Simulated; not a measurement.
# Atoms in ScF₃

ScF₃ in the trigonal space group R3̄c; a = 5.682 Å and c = 13.958 Å. The picture shows the structure after relaxing cell and atoms with r²SCAN.

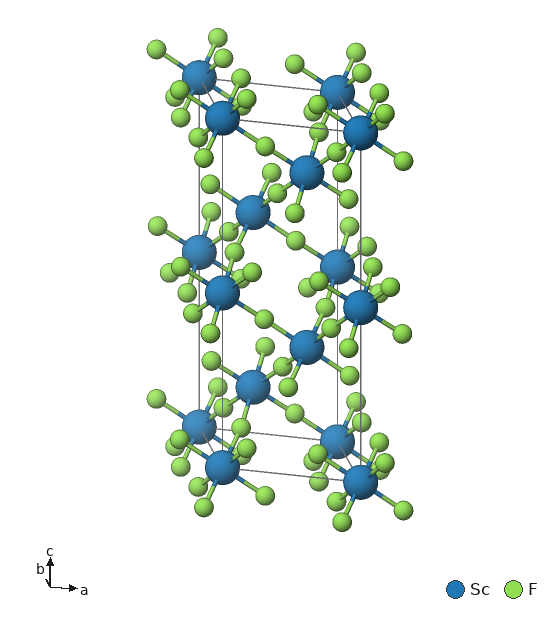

Thin lines mark the conventional cell. Atoms beyond the cell are drawn where they complete the neighbours of those inside.

**By how many F atoms is Sc surrounded, and in which shape?** Six F, at the corners of a regular octahedron, 2.02 Å away.

**And seen from F: to which atoms is it bound?** To two Sc.

**Which formula do these two numbers give?** Each Sc has 6 bonds to F and each F has 2 to Sc, so there are 6/2 = 3 F for each Sc: ScF₃.

The run says nothing on whether this crystal structure is the stable one.

The run (cell relaxation, r2SCAN, ScF3, 8 atoms, k-mesh 6×6×6, cutoff 500 eV) took 52 s on 1 thread of Arm Neoverse V2, shared host.
